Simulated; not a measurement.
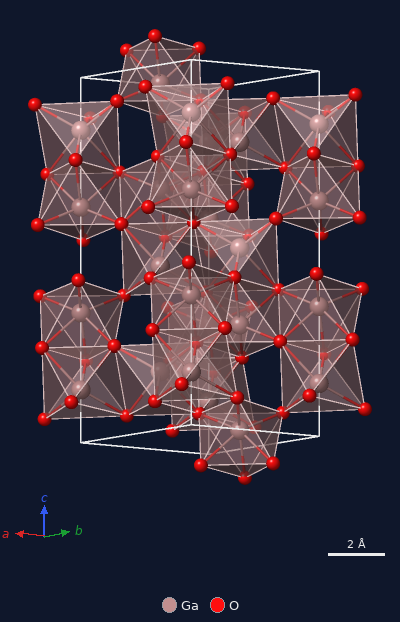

**Figure 1.** The structure as given in the input (polyhedral view of the cell 3 times as large as that of the calculation, set on its symmetry axes, seen at an oblique angle; polyhedra are completed across the faces of the cell). An atom can appear more than once, as a periodic image.

# Ga2O3: single-point calculation

The run: single-point calculation of Ga2O3 (10 atoms in the cell). Method and program: DFT, r2SCAN, dispersion d4, plane waves, PAW, no spin polarisation.

The structure derives from an entry of the Crystallography Open Database.

Input
```yaml
crystal:
  lattice:
    - [2.4923023364, 1.4389314248, 4.4806665808]
    - [-2.4923023364, 1.4389314248, 4.4806665808]
    - [0.0, -2.8778628496, 4.4806665808]
  atoms:
    - { symbol: Ga, position: [0.3554023456, 0.3554023456, 0.3554023456] }
    - { symbol: Ga, position: [0.1445976544, 0.1445976544, 0.1445976544] }
    - { symbol: Ga, position: [0.6445976544, 0.6445976544, 0.6445976544] }
    - { symbol: Ga, position: [0.8554023456, 0.8554023456, 0.8554023456] }
    - { symbol: O, position: [0.5536262455, 0.9463737545, 0.25] }
    - { symbol: O, position: [0.25, 0.5536262455, 0.9463737545] }
    - { symbol: O, position: [0.9463737545, 0.25, 0.5536262455] }
    - { symbol: O, position: [0.4463737545, 0.0536262455, 0.75] }
    - { symbol: O, position: [0.75, 0.4463737545, 0.0536262455] }
    - { symbol: O, position: [0.0536262455, 0.75, 0.4463737545] }
basis:
  ecutwfc: 500
kpoints:
  mp_grid: { grid: [6, 6, 6] }
hamiltonian:
  xc: r2scan
  dispersion: d4
scf:
  occupations: { method: gaussian, width: 0.02 }
output:
  forces: true
  eigenvalues: true
  stress: true
```

Launched with:
```bash
dft run input.yaml --threads 4 --pin off --max-ram 10240MiB --backend cpu --events-out ev --progress --plain --runs-dir out
```

What the program printed
```
Engine: dft, x86_64-unknown-linux-gnu
Pseudopotentials: kind: paw
Pseudopotential: Ga, paw, valence charge 13, recommended cutoff 500 eV (meta_gga), Ga.paw
Pseudopotential: O, paw, valence charge 6, recommended cutoff 500 eV (meta_gga), O.paw
Functional definition: r2SCAN
  parameter k0 = 0.174
  parameter k1 = 0.065
  parameter a1 = 4.9479
  exchange = r2scan_x(k0 = k0, k1 = k1, a1 = a1)
  correlation = r2scan_c
Crystal: 10 atoms, lattice volume = 96.413 Å³
Basis set: ecut = 500 eV, 2429 PW (Γ), exchange–correlation on 160×160×160 points (64 copies of the dense FFT grid, shifted against one another)
Bands: 54, of which v1, the nominal top of the filled ones, is band 44 counted from 1 (43 counted from 0)
Symmetry: 12 space group operations
Space group: R-3c (ITA 167), of the structure as read, at distance tolerance 4.6e-5 Å
k-points: 32 of 216
Non-local potential: Ga, projectors of the file, l = 0: 2, l = 1: 2, l = 2: 3, l = 3: 1
Non-local potential: O, projectors of the file, l = 0: 2, l = 1: 2, l = 2: 1
PAW form: soft (Blöchl's): semilocal exchange-correlation on the pseudo side does not see the compensation charge
PAW frozen core: Ga, regenerated for the run's functional (the file was generated under x = pbe(κ = 0.804, μ = 0.2195149727645171), c = pbe(β = 0.06672455060314922))
PAW frozen core: O, regenerated for the run's functional (the file was generated under x = pbe(κ = 0.804, μ = 0.2195149727645171), c = pbe(β = 0.06672455060314922))
PAW one-centre angular grid: Ga, 590 points (default); XC on 160 Gauss nodes
PAW one-centre angular grid: O, 302 points (default); XC on 160 Gauss nodes
Initial density: superposition of atomic densities (neutral atoms: chi_scale 0, normalization atom), corrected by the library's trained network
Initial wavefunctions: pseudopotential atomic-orbital guess
Functional: x = r2scan, c = r2scan; τ floored in thin density (d = 2e-4 eV/Å³)
SCF iter   1: F=—  HF=-18578.700908 eV  |F-HF|=—  |Δ(HF+E_count)|=         —  Δρ=1.46e-2  dr2=9.10e-2  dr2_τ=3.90e-1  ethr=1.77e-3  ⟨swp⟩=6.2  Hψ=6425  notcnv=0  defer=8
preconditioner: auto → Resta (q_TF=auto, 2.687 Å⁻¹)  ε∞=4.3  [insulator: Δε(μ)=3.533 eV  Ē_g=19.419 eV  σ=0.020 eV  W_gap=1.00  n_scr=26 (ndim 8)  ℏωp=35.5 eV  f_vac=0.016  D(μ)=0.00/eV (n_scr^D=0)  ε∞_Penn≈4.3]
SCF iter   2: F=—  HF=-18578.902841 eV  |F-HF|=—  |Δ(HF+E_count)|=   2.02e-1  Δρ=7.49e-3  dr2=3.04e-2  dr2_τ=1.03e-3  ethr=1.03e-4  ⟨swp⟩=2.8  Hψ=3683  notcnv=0  defer=138
SCF iter   3: F=—  HF=-18578.902460 eV  |F-HF|=—  |Δ(HF+E_count)|=   3.80e-4  Δρ=3.81e-3  dr2=4.52e-3  dr2_τ=6.65e-4  ethr=3.45e-5  ⟨swp⟩=3.0  Hψ=3148  notcnv=0  defer=74
automatic band count: iteration 3 solves 52 bands in place of 54: the levels show a gap, and the empty bands left out lie too high to hold charge; the band table lists the bands solved (type scf.n_extra_bands for more)
SCF iter   4: F=—  HF=-18578.901863 eV  |F-HF|=—  |Δ(HF+E_count)|=   5.97e-4  Δρ=6.03e-4  dr2=1.79e-4  dr2_τ=5.84e-5  ethr=5.14e-6  ⟨swp⟩=2.0  Hψ=2988  notcnv=0  defer=74
SCF iter   5: F=—  HF=-18578.901929 eV  |F-HF|=—  |Δ(HF+E_count)|=   6.57e-5  Δρ=1.43e-4  dr2=9.52e-6  dr2_τ=1.44e-6  ethr=2.03e-7  ⟨swp⟩=2.0  Hψ=2998  notcnv=0  defer=74
SCF iter   6: F=—  HF=-18578.901940 eV  |F-HF|=—  |Δ(HF+E_count)|=   1.15e-5  Δρ=1.56e-5  dr2=2.13e-7  dr2_τ=1.30e-8  ethr=1.08e-8  ⟨swp⟩=2.0  Hψ=2998  notcnv=0  defer=74
SCF iter   7: F=-18578.901940 eV  HF=-18578.901940 eV  |F-HF|=1.34e-9  |Δ(HF+E_count)|=   1.08e-7  Δρ=5.02e-6  dr2=2.38e-8  dr2_τ=7.28e-10  ethr=1.14e-10  ⟨swp⟩=9.3  Hψ=6794  notcnv=0
SCF 1 converged in 7 iterations: F = -18578.901940 eV  dr2 = 2.38e-8
  greatest PAW one-centre occupation: 0.997 electrons in one spin orbital (limit 2), on the Ga atom at site 2 (counted from 0), in its partial waves of l = 2
SCF converged after 7 iterations
Free energy (F): -18578.901940 eV
Harris-Foulkes:  -18578.901940 eV  (|F-HF|=1.34e-9)
Internal energy: -18578.901940 eV  (E = F + TS)
E sigma→0 (E₀):  -18578.901940 eV
Fermi energy:    10.577411 eV
--- Per-component energies (eV) ---
  E_band       = -47.890984
  E_kinetic    = 1528.373197
  E_local      = -8528.136271  (includes V_loc(G=0)·N_el)
  E_nonlocal   = 2032.926436
  E_hartree    = 3866.517437
  E_xc         = -684.720317
  E_vxc        = -863.673542  (∫ρ·V_xc dr)
  E_paw        = -9022.265551  (= ΣΔE_a)
  E_vpaw       = -2001.564801  (= ΣTr[D̂ρ^β])
  E_aug_tail   = 0.005837  (compensation charges beyond the density's cutoff)
  E_vtau       = 51.140310  (kinetic-family band-sum trace: ∫τ·v_τ [+ j·A + Jᵃ·Aᵃ] dr)
  E_ewald      = -7767.561328
  E_disp       = -1.237457  (pairwise vdW)
  E_core_change = -2.803925  (= ΣΔE_core)
  E_smearing   = -0.000000  (= −TS)
  E_closure    = -0.000000  (closes the sum)
  Σ components = -18578.901940   (vs F -18578.901940, Δ=0.00e0)
--- Forces (eV/Å), atoms counted from 1 ---
  atom   1  Ga     0.00000000    -0.00000000     0.00570750
  atom   2  Ga     0.00000000    -0.00000000    -0.00570750
  atom   3  Ga    -0.00000000    -0.00000000    -0.00570750
  atom   4  Ga    -0.00000000     0.00000000     0.00570750
  atom   5  O      0.00348435    -0.00000000    -0.00000000
  atom   6  O     -0.00174217     0.00301753     0.00000000
  atom   7  O     -0.00174217    -0.00301753    -0.00000000
  atom   8  O     -0.00348435    -0.00000000     0.00000000
  atom   9  O      0.00174217    -0.00301753     0.00000000
  atom  10  O      0.00174217     0.00301753    -0.00000000
  max |Σ_I F_I| component: 8.02e-18 eV/Å
--- Stress (GPa, compression-positive) ---
       -1.922877      -0.000000       0.000000
        0.000000      -1.922877      -0.000000
        0.000000      -0.000000      -1.884067
  P = ⅓ Tr σ = -1.9099 GPa (-19.099 kbar)
--- Band table (eV; the first three rows and the last of 32) ---
  k-point 0: bands = ["-11.1162", "-9.1496", "-9.1496", "-9.1435", "-9.1130", "-9.1130", "-4.2262", "-4.2262", "-4.1409", "-4.1409", "-4.0360", "-4.0093", "-3.9611", "-3.9611", "-3.9289", "-3.9289", "-3.8738", "-3.8738", "-3.8166", "-3.7980", "-3.7950", "-3.7950", "-3.5904", "-3.5904", "-3.0124", "-3.0124", "1.6012", "2.3089", "3.4940", "3.4940", "4.5182", "4.9106", "5.1571", "5.1571", "5.4582", "7.7972", "7.7972", "8.2443", "8.2443", "8.4858", "8.4895", "8.4895", "8.5465", "8.5465", "12.3528", "16.3334", "16.4803", "18.6020", "19.9241", "19.9241", "20.0926", "20.6246"]
  k-point 1: bands = ["-10.9927", "-9.2929", "-9.1641", "-9.1625", "-9.1178", "-9.1046", "-4.2096", "-4.2071", "-4.1311", "-4.1257", "-4.0384", "-4.0138", "-3.9561", "-3.9552", "-3.9399", "-3.9373", "-3.8851", "-3.8794", "-3.8132", "-3.8011", "-3.7934", "-3.7629", "-3.6182", "-3.5867", "-3.1230", "-3.0488", "1.7627", "2.2519", "3.1310", "4.0132", "4.1774", "4.9705", "5.4842", "5.7993", "6.0700", "7.0669", "7.6786", "7.7823", "8.0349", "8.2268", "8.2726", "8.3738", "8.6150", "8.7233", "13.1685", "16.2303", "16.8405", "18.2256", "19.0091", "19.6101", "20.6543", "20.6976"]
  k-point 2: bands = ["-10.6476", "-9.6599", "-9.1987", "-9.1943", "-9.1221", "-9.1142", "-4.1725", "-4.1578", "-4.1066", "-4.0974", "-4.0451", "-4.0229", "-3.9803", "-3.9745", "-3.9381", "-3.9359", "-3.8984", "-3.8848", "-3.8373", "-3.8039", "-3.7911", "-3.7038", "-3.6156", "-3.5645", "-3.3260", "-3.1758", "2.0649", "2.5660", "2.6207", "4.0762", "4.7588", "5.4729", "5.5916", "6.2632", "6.6356", "6.7806", "7.1272", "7.1453", "7.8128", "7.8460", "8.0655", "8.1544", "8.6010", "8.7397", "14.6811", "16.1058", "16.7884", "17.4124", "18.9365", "19.2091", "20.5477", "21.1499"]
  k-point 31: bands = ["-10.2461", "-10.2461", "-9.1339", "-9.1339", "-9.1339", "-9.1339", "-4.1403", "-4.1403", "-4.1403", "-4.1403", "-4.0982", "-4.0982", "-3.9749", "-3.9749", "-3.9749", "-3.9749", "-3.8117", "-3.8117", "-3.8117", "-3.8117", "-3.7411", "-3.7411", "-3.3946", "-3.3946", "-3.3946", "-3.3946", "2.6130", "2.6130", "4.4145", "4.4145", "4.8548", "4.8548", "4.8548", "4.8548", "6.2917", "6.2917", "7.3032", "7.3032", "7.3032", "7.3032", "8.5021", "8.5021", "8.5021", "8.5021", "15.4476", "15.4476", "17.5550", "17.5550", "19.1462", "19.1462", "21.3628", "21.3628"]
```

Summary

```csv
quantity,value
outcome,converged
space group (tolerance 0.01 Å),R-3c (167)
electrons treated,88
free energy,−18578.9019 eV
Fermi energy,10.577 eV
gap on the k-point mesh,3.55 eV
pressure,−1.91 GPa
largest force (length of the vector),0.006 eV/Å
hardware,"4 threads of Intel Xeon @ 2.90GHz (Ice Lake), 192 GiB of memory available, shared host"
wall time,7.3 s (CPU time 26 s)
peak memory,0.83 GiB
```

Remarks

Settings chosen away from the usual ones: hamiltonian.dispersion set to d4.
